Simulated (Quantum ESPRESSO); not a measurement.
Run report: Gd, relaxation of cell and atoms (part 1 of 2)

Gd (P6₃/mmc, 2 atoms in the cell), computed with Kohn-Sham DFT of a periodic cell, rev-vdW-DF2, SSSP 1.3 efficiency PBE, spin-polarised (Quantum ESPRESSO 7.5).

The structure derives from an entry of the Crystallography Open Database.

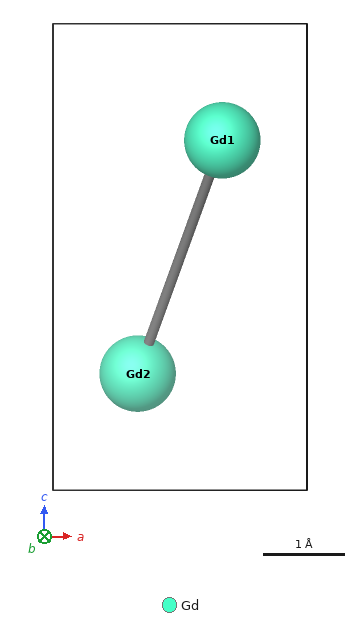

The structure as given in the input (ball-and-stick view of the cell of the calculation, along the b axis; atoms are numbered from 1 in the order of the input). Near neighbours in the crystal (not all of them lie inside the picture): Gd has 12 Gd at 3.57 to 3.64 Å.

Summary:

```tsv
quantity	value
outcome	converged
space group (tolerance 0.01 Å)	P6₃/mmc (194)
electrons treated	36
free energy	−18524.5113 eV
Fermi energy	12.370 eV
gap on the k-point mesh	none (metallic)
net moment of the cell	15.35 μB
integrated absolute moment	15.35 μB
pressure	0.00 GPa
final volume	65.45 Å³
largest force (length of the vector) at the end	under 0.001 eV/Å
final cell	a = 3.635 Å, b = 3.635 Å, c = 5.719 Å, α = 90.00°, β = 90.00°, γ = 120.00°
hardware	1 thread of Intel Xeon (Sapphire Rapids), 16 GiB of memory available, shared host
wall time	22 min
peak memory	0.73 GiB
```

Notes:

Further notes kept with the run: potentials made for another functional. Points of doubt noted for this run: coarse mesh; potentials made for another functional. The k-point mesh is coarse for a cell of this size, so the results may not be converged.

Input file:
```
&CONTROL
  calculation = 'vc-relax'
  prefix = 'pwscf'
  outdir = './tmp'
  pseudo_dir = './pseudo'
  tprnfor = .true.
  tstress = .true.
  disk_io = 'low'
  nstep = 40
  forc_conv_thr = 0.0004
  etot_conv_thr = 1d-05
/
&SYSTEM
  ibrav = 0
  nat = 2
  ntyp = 1
  ecutwfc = 55
  ecutrho = 440
  nbnd = 29
  input_dft = 'vdw-df2-b86r'
  occupations = 'smearing'
  smearing = 'fd'
  degauss = 0.00367493
  nspin = 2
  starting_magnetization(1) = 0.3889
/
&ELECTRONS
  conv_thr = 4d-10
  electron_maxstep = 120
  mixing_beta = 0.3
/
&IONS
  ion_dynamics = 'bfgs'
/
&CELL
  cell_dynamics = 'bfgs'
  press = 0
  press_conv_thr = 0.3
/
ATOMIC_SPECIES
Gd   157.2500 Gd.paw.z_18.atompaw.wentzcovitch.v1.2.upf
CELL_PARAMETERS bohr
   6.8710441891    0.0000000000    0.0000000000
  -3.4355220946    5.9504988184    0.0000000000
   0.0000000000    0.0000000000   10.9275302883
ATOMIC_POSITIONS bohr
Gd     3.4355220949    1.9834996059    8.1956477162
Gd    -0.0000000003    3.9669992125    2.7318825721
K_POINTS automatic
4 4 3 0 0 0
```

Launch command:
```bash
OMP_NUM_THREADS=1 pw.x -in pw.in > pw.out
```

What the program printed:
```
This program is part of the open-source Quantum ESPRESSO suite
     for quantum simulation of materials; please cite
         "P. Giannozzi et al., J. Phys.:Condens. Matter 21 395502 (2009);
         "P. Giannozzi et al., J. Phys.:Condens. Matter 29 465901 (2017);
         "P. Giannozzi et al., J. Chem. Phys. 152 154105 (2020);
          URL
     in publications or presentations arising from this work. More details at

     file Gd.paw.z_18.atompaw.wentzcovitch.v1.2.upf: wavefunction(s)  6S 0P 5D 0D 4F 0F renormalized

     IMPORTANT: XC functional enforced from input :
     Exchange-correlation= VDW-DF2-B86R
                           (   1   4  26   0   2   0   0)
     Any further DFT definition will be discarded
     Please, verify this is what you really want

     Message from routine setup:
     using ibrav=0 with symmetry is DISCOURAGED, use correct ibrav instead

     G-vector sticks info
     --------------------
     sticks:   dense  smooth     PW     G-vecs:    dense   smooth      PW
     Sum        1417     721    211                69529    24579    3837

     Using Slab Decomposition

     bravais-lattice index     =            0
     lattice parameter (alat)  =       6.8710  a.u.
     unit-cell volume          =     446.7845 (a.u.)^3
     number of atoms/cell      =            2
     number of atomic types    =            1
     number of electrons       =        36.00
     number of Kohn-Sham states=           29
     kinetic-energy cutoff     =      55.0000  Ry
     charge density cutoff     =     440.0000  Ry
     scf convergence threshold =      4.0E-10
     mixing beta               =       0.3000
     number of iterations used =            8  plain     mixing
     energy convergence thresh.=      1.0E-05
     force convergence thresh. =      4.0E-04
     press convergence thresh. =      3.0E-01
     Exchange-correlation= VDW-DF2-B86R
                           (   1   4  26   0   2   0   0)
     nstep                     =           40

     celldm(1)=   6.871044  celldm(2)=   0.000000  celldm(3)=   0.000000
     celldm(4)=   0.000000  celldm(5)=   0.000000  celldm(6)=   0.000000

     crystal axes: (cart. coord. in units of alat)
               a(1) = (   1.000000   0.000000   0.000000 )
               a(2) = (  -0.500000   0.866025   0.000000 )
               a(3) = (   0.000000   0.000000   1.590374 )

     reciprocal axes: (cart. coord. in units 2 pi/alat)
               b(1) = (  1.000000  0.577350 -0.000000 )
               b(2) = (  0.000000  1.154701  0.000000 )
               b(3) = (  0.000000 -0.000000  0.628783 )

     PseudoPot. # 1 for Gd read from file:
     Gd.paw.z_18.atompaw.wentzcovitch.v1.2.upf
     Pseudo is Projector augmented-wave + core cor, Zval = 18.0
     Generated using ATOMPAW code
     Shape of augmentation charge: BESSEL
     Using radial grid of 1110 points,  8 beta functions with:
                l(1) =   0
                l(2) =   0
                l(3) =   1
                l(4) =   1
                l(5) =   2
                l(6) =   2
                l(7) =   3
                l(8) =   3
     Q(r) pseudized with 0 coefficients

     atomic species   valence    mass     pseudopotential
     Gd               18.00   157.25000     Gd( 1.00)

     Starting magnetic structure
     atomic species   magnetization
     Gd              0.389

     24 Sym. Ops., with inversion, found (12 have fractional translation)

   Cartesian axes

     site n.     atom                  positions (alat units)
         1        Gd     tau(   1) = (   0.5000000   0.2886751   1.1927805  )
         2        Gd     tau(   2) = (  -0.0000000   0.5773503   0.3975935  )

     number of k points=     8  Fermi-Dirac smearing, width (Ry)=  0.0037
                       cart. coord. in units 2pi/alat
        k(    1) = (   0.0000000   0.0000000   0.0000000), wk =   0.0208333
        k(    2) = (   0.0000000   0.0000000   0.2095943), wk =   0.0416667
        k(    3) = (   0.0000000   0.2886751   0.0000000), wk =   0.1250000
        k(    4) = (   0.0000000   0.2886751   0.2095943), wk =   0.2500000
        k(    5) = (   0.0000000  -0.5773503   0.0000000), wk =   0.0625000
        k(    6) = (   0.0000000  -0.5773503   0.2095943), wk =   0.1250000
        k(    7) = (   0.2500000   0.4330127   0.0000000), wk =   0.1250000
        k(    8) = (   0.2500000   0.4330127   0.2095943), wk =   0.2500000

     Dense  grid:    69529 G-vectors     FFT dimensions: (  45,  45,  80)

     Smooth grid:    24579 G-vectors     FFT dimensions: (  36,  36,  54)

     Generating pointlists ...
     new r_m :   0.4054 (alat units)  2.7852 (a.u.) for type    1

     Initial potential from superposition of free atoms

     starting charge      35.9897, renormalised to      36.0000

     %%%%%%%%%%%%%%%%%%%%%%%%%%%%%%%%%%%%%%%%%%%%%%%%%%%%%%%%%%%%%%%%%%%%%%%%
     %                                                                      %
     % You are using vdW-DF, which was implemented by the Thonhauser group. %
     % Please cite the following two papers that made this development      %
     % possible and the two reviews that describe the various versions:     %
     %                                                                      %
     %   T. Thonhauser et al., PRL 115, 136402 (2015).                      %
     %   T. Thonhauser et al., PRB 76, 125112 (2007).                       %
     %   K. Berland et al., Rep. Prog. Phys. 78, 066501 (2015).             %
     %   D.C. Langreth et al., J. Phys.: Condens. Matter 21, 084203 (2009). %
     %                                                                      %
     % If you are calculating stress with vdW-DF, please also cite:         %
     %                                                                      %
     %   R. Sabatini et al., J. Phys.: Condens. Matter 24, 424209 (2012).   %
     %   C.M. Frostenson et al., Electr. Struct. 4, 014001 (2022).          %
     %                                                                      %
     %%%%%%%%%%%%%%%%%%%%%%%%%%%%%%%%%%%%%%%%%%%%%%%%%%%%%%%%%%%%%%%%%%%%%%%%

     %%%%%%%%%%%%%%%%%%%%%%%%%%%%%%%%%%%%%%%%%%%%%%%%%%%%%%%%%%%%%%%%%%%%%%%%
     %                                                                      %
     %  vdW-DF NEWS:                                                        %
     %                                                                      %
     %  * vdW-DF3 is now available. DOI: 10.1021/acs.jctc.0c00471           %
     %    use with input_dft = 'vdW-DF3-opt1' or 'vdW-DF3-opt2'             %
     %                                                                      %
     %  * Unscreened and range-separated hybrid vdW-DF-cx functionals       %
     %    DOI: 10.1063/1.4986522 and 10.1088/1361-648X/ac2ad2               %
     %    use with input_dft = 'vdW-DF-cx0'    and 'vdW-DF-ahcx'            %
     %  * Unscreened and range-separated hybrid vdW-DF2-b86r functionals    %
     %    DOI: 10.1063/1.4986522 and DOI: 10.1103/PhysRevX.12.041003        %
     %    use with input_dft = 'vdW-DF2-br0' and 'vdW-DF2-ahbr'             %
     %                                                                      %
     %%%%%%%%%%%%%%%%%%%%%%%%%%%%%%%%%%%%%%%%%%%%%%%%%%%%%%%%%%%%%%%%%%%%%%%%

     Starting wfcs are   64 randomized atomic wfcs

     Self-consistent Calculation

     iteration #  1     ecut=    55.00 Ry     beta= 0.30
     Davidson diagonalization with overlap
     ethr =  1.00E-02,  avg # of iterations =  2.2

     total energy              =   -1360.14749493 Ry
     estimated scf accuracy    <       1.76812925 Ry

     total magnetization       =    12.46 Bohr mag/cell
     absolute magnetization    =    12.46 Bohr mag/cell

     iteration #  2     ecut=    55.00 Ry     beta= 0.30
     Davidson diagonalization with overlap
     ethr =  4.91E-03,  avg # of iterations =  4.8

     total energy              =   -1360.01763788 Ry
     estimated scf accuracy    <       9.95649041 Ry

     total magnetization       =    10.84 Bohr mag/cell
     absolute magnetization    =    10.84 Bohr mag/cell

     iteration #  3     ecut=    55.00 Ry     beta= 0.30
     Davidson diagonalization with overlap
     ethr =  4.91E-03,  avg # of iterations =  2.2

     total energy              =   -1361.26838163 Ry
     estimated scf accuracy    <       0.48523170 Ry

     total magnetization       =    15.87 Bohr mag/cell
     absolute magnetization    =    15.87 Bohr mag/cell

     iteration #  4     ecut=    55.00 Ry     beta= 0.30
     Davidson diagonalization with overlap
     ethr =  1.35E-03,  avg # of iterations =  1.5

     total energy              =   -1361.38037865 Ry
     estimated scf accuracy    <       0.57425700 Ry

     total magnetization       =    15.87 Bohr mag/cell
     absolute magnetization    =    15.87 Bohr mag/cell

     iteration #  5     ecut=    55.00 Ry     beta= 0.30
     Davidson diagonalization with overlap
     ethr =  1.35E-03,  avg # of iterations =  2.7

     total energy              =   -1361.60295035 Ry
     estimated scf accuracy    <       1.73436048 Ry

     total magnetization       =    12.46 Bohr mag/cell
     absolute magnetization    =    12.46 Bohr mag/cell

     iteration #  6     ecut=    55.00 Ry     beta= 0.30
     Davidson diagonalization with overlap
     ethr =  1.35E-03,  avg # of iterations =  1.5

     total energy              =   -1361.41659029 Ry
     estimated scf accuracy    <       1.28169441 Ry

     total magnetization       =    12.90 Bohr mag/cell
     absolute magnetization    =    12.90 Bohr mag/cell

     iteration #  7     ecut=    55.00 Ry     beta= 0.30
     Davidson diagonalization with overlap
     ethr =  1.35E-03,  avg # of iterations =  1.2

     total energy              =   -1361.52551363 Ry
     estimated scf accuracy    <       0.00583388 Ry

     total magnetization       =    15.31 Bohr mag/cell
     absolute magnetization    =    15.31 Bohr mag/cell

     iteration #  8     ecut=    55.00 Ry     beta= 0.30
     Davidson diagonalization with overlap
     ethr =  1.62E-05,  avg # of iterations =  4.4

     total energy              =   -1361.52576456 Ry
     estimated scf accuracy    <       0.00159076 Ry

     total magnetization       =    15.37 Bohr mag/cell
     absolute magnetization    =    15.37 Bohr mag/cell

     iteration #  9     ecut=    55.00 Ry     beta= 0.30
     Davidson diagonalization with overlap
     ethr =  4.42E-06,  avg # of iterations =  2.8

     total energy              =   -1361.52635484 Ry
     estimated scf accuracy    <       0.00005669 Ry

     total magnetization       =    15.41 Bohr mag/cell
     absolute magnetization    =    15.41 Bohr mag/cell

     iteration # 10     ecut=    55.00 Ry     beta= 0.30
     Davidson diagonalization with overlap
     ethr =  1.57E-07,  avg # of iterations =  4.9

     total energy              =   -1361.52638566 Ry
     estimated scf accuracy    <       0.00063982 Ry

     total magnetization       =    15.35 Bohr mag/cell
     absolute magnetization    =    15.35 Bohr mag/cell

[... 156 further cycles ...]
     iteration # 15     ecut=    55.00 Ry     beta= 0.30
     Davidson diagonalization with overlap
     ethr =  2.22E-08,  avg # of iterations =  1.8

     total energy              =   -1361.52646449 Ry
     estimated scf accuracy    <       0.00000427 Ry

     total magnetization       =    15.35 Bohr mag/cell
     absolute magnetization    =    15.35 Bohr mag/cell

     iteration # 16     ecut=    55.00 Ry     beta= 0.30
     Davidson diagonalization with overlap
     ethr =  1.19E-08,  avg # of iterations =  2.0

     total energy              =   -1361.52646586 Ry
     estimated scf accuracy    <       0.00000009 Ry
```
